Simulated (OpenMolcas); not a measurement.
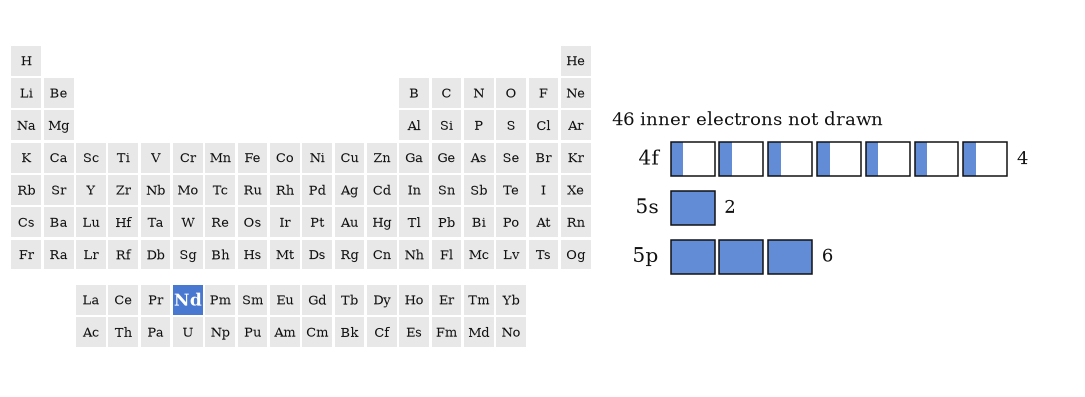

Left, the place of neodymium in the periodic table; right, the outer shells of the leading configuration of the lowest level: a box for each of the 2l + 1 orbitals, shaded by the share of the shell that is filled, with the electron count at the right.

# Run report: Nd²⁺, multiconfigurational calculation (part 1 of 2)

Nd²⁺, among 6 point charges of −1.5 e at 2.79 Å, octahedron (Oh), whose field is part of the energies. Computed at this level: state-averaged CASSCF, active space 4 electrons in the shell 4f, basis ANO-RCC-VDZP, DKH2 scalar Hamiltonian, spin-orbit coupling by RASSI with atomic mean-field integrals (OpenMolcas).

**Results in brief**

- outcome: converged
- energy of the lowest spin-free term: −9618.88359 hartree
- energy of the lowest spin-orbit level: −9618.89834 hartree
- largest spread among components of a term: 0.4 cm⁻¹
- hardware: 1 CPU thread, shared host
- wall time: 57 s

**Notes**

Without dynamic correlation the splittings between terms come out too large, often by 20 to 50 %. To bear in mind: high states of lower spin left out of the spin-orbit mixing; point charges have no covalency; spin-free states above about 35,000 cm⁻¹ are left out of the spin-orbit step.

**Input file**
```
&GATEWAY
Coord
1

Nd 0.0 0.0 0.0
Basis=ANO-RCC-VDZP
Group=XYZ
NoMove
AngMom=0.0 0.0 0.0
AMFI
XField
3 Angstrom 0
2.790000 0.000000 0.000000 -1.500000
0.000000 2.790000 0.000000 -1.500000
0.000000 0.000000 2.790000 -1.500000
&SEWARD
&RASSCF
FileOrb=start.orb
Symmetry=1
Spin=5
nActEl=4 0 0
Inactive=15 12
Ras2=0 7
CIRoot=35 35 1
SDav=35
CIMx=300
Iter=120 100
PrWF=0.3
OrbListing=Nothing
MaxOrb=0
>>> COPY $Project.JobIph JOB001
&RASSCF
FileOrb=start.orb
Symmetry=1
Spin=3
nActEl=4 0 0
Inactive=15 12
Ras2=0 7
CIRoot=162 162 1
SDav=210
CIMx=300
Iter=120 100
PrWF=0.3
OrbListing=Nothing
MaxOrb=0
CIOnly
>>> COPY $Project.JobIph JOB002
&RASSCF
FileOrb=start.orb
Symmetry=1
Spin=1
nActEl=4 0 0
Inactive=15 12
Ras2=0 7
CIRoot=162 162 1
SDav=196
CIMx=300
Iter=120 100
PrWF=0.3
OrbListing=Nothing
MaxOrb=0
CIOnly
>>> COPY $Project.JobIph JOB003
&RASSI
NrOfJobIphs=3 32 106 31
1 2 3 4 5 6 7 8 9 10 11 12 13 14 15 16 17 18 19 20 21 22 23 24 25 26 27
28 29 30 31 32
1 2 3 4 5 6 7 8 9 10 11 12 13 14 15 16 17 18 19 20 21 22 23 24 25 26 27
28 29 30 31 32 33 34 35 36 37 38 39 40 41 42 43 44 45 46 47 48 49 50 51
52 53 54 55 56 57 58 59 60 61 62 63 64 65 66 67 68 69 70 71 72 73 74 75
76 77 78 79 80 81 82 83 84 85 86 87 88 89 90 91 92 93 94 95 96 97 98 99
100 101 102 103 104 105 106
1 2 3 4 5 6 7 8 9 10 11 12 13 14 15 16 17 18 19 20 21 22 23 24 25 26 27
28 29 30 31
IphNames
JOB001
JOB002
JOB003
EJob
SpinOrbit
DIPRint=1.0
SOCoupling=1000.0
Subsets=2
Property=9
'ANGMOM' 1 'ANGMOM' 2 'ANGMOM' 3 'MLTPL  1' 1 'MLTPL  1' 2 'MLTPL  1' 3
'AMFI' 1 'AMFI' 2 'AMFI' 3
SOProperty=3
'ANGMOM' 1 'ANGMOM' 2 'ANGMOM' 3
```

The file start.orb holds starting orbitals from an earlier step. A driver script formed the levels outside the program, from RASSI's spin-orbit matrix and the active-space energies, averaged over the components of each term or state.

Run as:
```bash
OMP_NUM_THREADS=1 MOLCAS_MEM=2252 MOLCAS_PROJECT=a pymolcas a.inp > a.log  # once for each step of the input, in one work folder
```

**Output (extracts)**
```
--- SEWARD ---
Basis set label: ND.ANO-RCC...7S6P4D2F1G.

      Electronic valence basis set:
      ------------------
      Associated Effective Charge  60.000000 au
      Associated Actual Charge     60.000000 au
      Nuclear Model: Point charge

      Shell  nPrim  nBasis  Cartesian Spherical Contaminant
         s      25       7        X
         p      22       6        X
         d      15       4                 X
         f      11       2                 X
         g       4       1                 X
                  Relativistic Douglas-Kroll-Hess integrals:
                    - DKH order of Hamiltonian: 2
                    - DKH order of Properties : 0
                  Atomic mean-field integrals
--- RASSCF ---
Wave function specifications:
      -----------------------------

      Number of closed shell electrons          54
      Number of electrons in active shells       4
      Max number of holes in RAS1 space          0
      Max nr of electrons in RAS3 space          0
      Number of inactive orbitals               27
      Number of active orbitals                  7
      Number of secondary orbitals              34
      Spin quantum number                      2.0
      State symmetry                             1
Orbital specifications:
      -----------------------

      Symmetry species                           1   2
                                                ag  au
      Frozen orbitals                            0   0
      Inactive orbitals                         15  12
      Active orbitals                            0   7
      RAS1 orbitals                              0   0
      RAS2 orbitals                              0   7
      RAS3 orbitals                              0   0
      Secondary orbitals                        21  13
      Deleted orbitals                           0   0
      Number of basis functions                 36  32
      Number of CSFs                            35
      Number of root(s) required                35
      Iter CI   SX   CI       RASSCF       Energy    max ROT     max BLB   max BLB  Level Ln srch  Step   QN
          iter iter root      energy       change     param      element    value   shift minimum  type update
 Nr of preliminary CI iterations:   1
      Total energies have been shifted. Add                -9000.00 au
        1   1    8    0  -618.81224245    0.00E+00  -3.56E-02   13  26 1  4.28E-02*  0.78   0.00    SX    NO
        2   1    8    0  -618.82117413   -8.93E-03* -6.49E-03   11  24 1 -2.66E-02*  0.69   0.00    SX    NO
        3   1    7    0  -618.82213942   -9.65E-04* -4.12E-03   12  25 1  5.21E-03*  0.71   0.00    SX    NO
        4   1    7    0  -618.82228237   -1.43E-04* -1.75E-03   15  16 1  3.06E-03*  0.70   0.00    SX    NO
        5   1    7    0  -618.82230654   -2.42E-05* -1.39E-03   12  22 2  7.55E-04*  0.70   1.00    QN   YES
        6   1    6    0  -618.82231211   -5.57E-06* -7.15E-04   12  22 2  2.88E-04*  0.70   1.51    LS   YES
        7   1    6    0  -618.82231283   -7.27E-07* -9.22E-05   15  16 1 -2.46E-04*  0.70   1.00    QN   YES
        8   1    6    0  -618.82231290   -6.78E-08* -5.69E-05   15  16 1 -1.05E-04*  0.70   1.62    LS   YES
        9   1    4    0  -618.82231291   -1.15E-08* -4.13E-06   10  23 2  1.84E-05   0.70   1.00    QN   YES
       10   1    4    0  -618.82231291   -7.69E-10  -1.73E-06   15  17 1  5.37E-06   0.70   1.37    QN   YES
      Convergence after 10 iterations
       11   1    4    0  -618.82231292   -6.55E-11  -1.73E-06   15  16 1  8.30E-07   0.70   1.37    QN   YES
      Natural orbitals and occupation numbers for root  1
      sym 2:   0.495880   0.799324   0.571012   0.495880   0.571012   0.571012   0.495880
      Natural orbitals and occupation numbers for root  2
      sym 2:   0.385223   0.749210   0.491940   0.467267   0.766290   0.510534   0.629536
      Natural orbitals and occupation numbers for root  3
      sym 2:   0.431202   0.747728   0.497450   0.594650   0.487783   0.737265   0.503921
::    RASSCF root number  1 Total energy:  -9618.88359314
::    RASSCF root number  2 Total energy:  -9618.88344640
::    RASSCF root number  3 Total energy:  -9618.88344640
::    RASSCF root number  4 Total energy:  -9618.88344640
::    RASSCF root number  5 Total energy:  -9618.88332685
::    RASSCF root number  6 Total energy:  -9618.88332685
::    RASSCF root number  7 Total energy:  -9618.88332685
::    RASSCF root number  8 Total energy:  -9618.88247525
::    RASSCF root number  9 Total energy:  -9618.88245445
::    RASSCF root number 10 Total energy:  -9618.88245445
::    RASSCF root number 11 Total energy:  -9618.88245445
::    RASSCF root number 12 Total energy:  -9618.88244558
::    RASSCF root number 13 Total energy:  -9618.88244558
::    RASSCF root number 14 Total energy:  -9618.82335991
::    RASSCF root number 15 Total energy:  -9618.82254523
::    RASSCF root number 16 Total energy:  -9618.82254523
::    RASSCF root number 17 Total energy:  -9618.82254523
::    RASSCF root number 18 Total energy:  -9618.82239124
::    RASSCF root number 19 Total energy:  -9618.82172717
::    RASSCF root number 20 Total energy:  -9618.82172717
::    RASSCF root number 21 Total energy:  -9618.82172717
::    RASSCF root number 22 Total energy:  -9618.78882581
::    RASSCF root number 23 Total energy:  -9618.78821536
::    RASSCF root number 24 Total energy:  -9618.78821536
::    RASSCF root number 25 Total energy:  -9618.78821536
::    RASSCF root number 26 Total energy:  -9618.78773530
::    RASSCF root number 27 Total energy:  -9618.78773530
::    RASSCF root number 28 Total energy:  -9618.78660080
::    RASSCF root number 29 Total energy:  -9618.78660080
::    RASSCF root number 30 Total energy:  -9618.78660080
--- RASSCF ---
Wave function specifications:
      -----------------------------

      Number of closed shell electrons          54
      Number of electrons in active shells       4
      Max number of holes in RAS1 space          0
      Max nr of electrons in RAS3 space          0
      Number of inactive orbitals               27
      Number of active orbitals                  7
      Number of secondary orbitals              34
      Spin quantum number                      1.0
      State symmetry                             1
Orbital specifications:
      -----------------------

      Symmetry species                           1   2
                                                ag  au
      Frozen orbitals                            0   0
      Inactive orbitals                         15  12
      Active orbitals                            0   7
      RAS1 orbitals                              0   0
      RAS2 orbitals                              0   7
      RAS3 orbitals                              0   0
      Secondary orbitals                        21  13
      Deleted orbitals                           0   0
      Number of basis functions                 36  32
      Number of CSFs                           210
      Number of root(s) required               162
      Iter CI   SX   CI       RASSCF       Energy    max ROT     max BLB   max BLB  Level Ln srch  Step   QN
          iter iter root      energy       change     param      element    value   shift minimum  type update
 Nr of preliminary CI iterations:   1
        1   1    0    0 -9618.74036678    0.00E+00   0.00E+00   16  29 2 -7.11E-03*  0.00   0.00    SX    NO
      Natural orbitals and occupation numbers for root  1
      sym 2:   0.536855   0.599028   0.567550   0.552791   0.549607   0.594113   0.600056
      Natural orbitals and occupation numbers for root  2
      sym 2:   0.561147   0.594205   0.586491   0.539287   0.591740   0.573627   0.553501
      Natural orbitals and occupation numbers for root  3
      sym 2:   0.563390   0.588861   0.571681   0.549541   0.594215   0.594457   0.537857
::    RASSCF root number  1 Total energy:  -9618.81141196
::    RASSCF root number  2 Total energy:  -9618.81141196
::    RASSCF root number  3 Total energy:  -9618.81141196
::    RASSCF root number  4 Total energy:  -9618.81136918
::    RASSCF root number  5 Total energy:  -9618.81136918
::    RASSCF root number  6 Total energy:  -9618.81136918
::    RASSCF root number  7 Total energy:  -9618.81119343
::    RASSCF root number  8 Total energy:  -9618.81107492
::    RASSCF root number  9 Total energy:  -9618.81107492
::    RASSCF root number 10 Total energy:  -9618.81107492
::    RASSCF root number 11 Total energy:  -9618.81102783
::    RASSCF root number 12 Total energy:  -9618.81102783
::    RASSCF root number 13 Total energy:  -9618.81097657
::    RASSCF root number 14 Total energy:  -9618.81097657
::    RASSCF root number 15 Total energy:  -9618.81097657
::    RASSCF root number 16 Total energy:  -9618.79203499
::    RASSCF root number 17 Total energy:  -9618.79203499
::    RASSCF root number 18 Total energy:  -9618.79203499
::    RASSCF root number 19 Total energy:  -9618.79184427
::    RASSCF root number 20 Total energy:  -9618.79184427
::    RASSCF root number 21 Total energy:  -9618.79065127
::    RASSCF root number 22 Total energy:  -9618.79065127
::    RASSCF root number 23 Total energy:  -9618.79065127
::    RASSCF root number 24 Total energy:  -9618.79024027
::    RASSCF root number 25 Total energy:  -9618.79024027
::    RASSCF root number 26 Total energy:  -9618.79024027
::    RASSCF root number 27 Total energy:  -9618.78419041
::    RASSCF root number 28 Total energy:  -9618.78419041
::    RASSCF root number 29 Total energy:  -9618.78419041
::    RASSCF root number 30 Total energy:  -9618.78381848
--- RASSCF ---
Wave function specifications:
      -----------------------------

      Number of closed shell electrons          54
      Number of electrons in active shells       4
      Max number of holes in RAS1 space          0
      Max nr of electrons in RAS3 space          0
      Number of inactive orbitals               27
      Number of active orbitals                  7
      Number of secondary orbitals              34
      Spin quantum number                      0.0
      State symmetry                             1
Orbital specifications:
      -----------------------

      Symmetry species                           1   2
                                                ag  au
      Frozen orbitals                            0   0
      Inactive orbitals                         15  12
      Active orbitals                            0   7
      RAS1 orbitals                              0   0
      RAS2 orbitals                              0   7
      RAS3 orbitals                              0   0
      Secondary orbitals                        21  13
      Deleted orbitals                           0   0
      Number of basis functions                 36  32
      Number of CSFs                           196
      Number of root(s) required               162
      Iter CI   SX   CI       RASSCF       Energy    max ROT     max BLB   max BLB  Level Ln srch  Step   QN
          iter iter root      energy       change     param      element    value   shift minimum  type update
 Nr of preliminary CI iterations:   1
        1   1    0    0 -9618.67945930    0.00E+00   0.00E+00   16  29 2 -1.24E-02*  0.00   0.00    SX    NO
      Natural orbitals and occupation numbers for root  1
      sym 2:   0.676196   0.387165   0.632127   0.765811   0.395433   0.547376   0.595893
      Natural orbitals and occupation numbers for root  2
      sym 2:   0.409212   0.516289   0.607458   0.420563   0.738238   0.624100   0.684140
      Natural orbitals and occupation numbers for root  3
      sym 2:   0.690001   0.761688   0.530031   0.404575   0.650298   0.577195   0.386212
::    RASSCF root number  1 Total energy:  -9618.76737197
::    RASSCF root number  2 Total energy:  -9618.76737197
::    RASSCF root number  3 Total energy:  -9618.76737197
::    RASSCF root number  4 Total energy:  -9618.76736061
::    RASSCF root number  5 Total energy:  -9618.76736061
::    RASSCF root number  6 Total energy:  -9618.76733570
::    RASSCF root number  7 Total energy:  -9618.76733570
::    RASSCF root number  8 Total energy:  -9618.76733570
::    RASSCF root number  9 Total energy:  -9618.76717520
::    RASSCF root number 10 Total energy:  -9618.76717520
::    RASSCF root number 11 Total energy:  -9618.76717520
::    RASSCF root number 12 Total energy:  -9618.76715081
::    RASSCF root number 13 Total energy:  -9618.76715081
::    RASSCF root number 14 Total energy:  -9618.76713340
::    RASSCF root number 15 Total energy:  -9618.76713340
::    RASSCF root number 16 Total energy:  -9618.76713340
::    RASSCF root number 17 Total energy:  -9618.76711291
::    RASSCF root number 18 Total energy:  -9618.75414806
::    RASSCF root number 19 Total energy:  -9618.75414806
::    RASSCF root number 20 Total energy:  -9618.75409352
::    RASSCF root number 21 Total energy:  -9618.75409352
::    RASSCF root number 22 Total energy:  -9618.75409352
::    RASSCF root number 23 Total energy:  -9618.74552723
::    RASSCF root number 24 Total energy:  -9618.74552723
::    RASSCF root number 25 Total energy:  -9618.74552723
::    RASSCF root number 26 Total energy:  -9618.74378322
::    RASSCF root number 27 Total energy:  -9618.74378322
::    RASSCF root number 28 Total energy:  -9618.74316504
::    RASSCF root number 29 Total energy:  -9618.74316504
::    RASSCF root number 30 Total energy:  -9618.74316504
```

(Continued in part 2.)
